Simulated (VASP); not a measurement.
# Cs₂InAgCl₆: electron bands, by element

Cs₂InAgCl₆ in the cubic space group Fm3̄m; a = 10.469 Å. An r²SCAN calculation by VASP (3 × 3 × 3 k-points). The size of the dots shows how much of each state lies on each element, as shares of the weight projected on atoms.

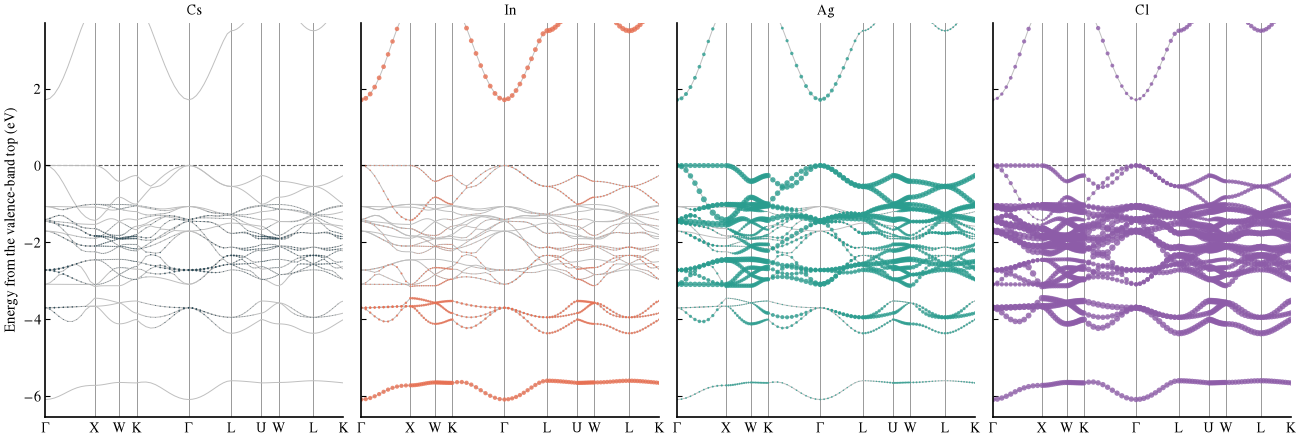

At the valence-band top, at Γ, 53 % of the weight lies on Ag, 44 % on Cl and 3 % on In. At the conduction-band bottom, at Γ, 47 % of the weight lies on In, 33 % on Ag and 20 % on Cl. Both band edges lie at Γ on this path. The gap is 1.71 eV and direct on this path, to within 0.01 eV. Spin–orbit coupling is left out; with In in the crystal it would split and shift some of these bands, gaps included.

The run (VASP, SCF and bands, r2SCAN, Cs2InAgCl6, 10 atoms, k-mesh 3×3×3, cutoff 400 eV) took 3.7 min on 8 MPI ranks of AMD EPYC 9R45 (Zen 5), shared host.
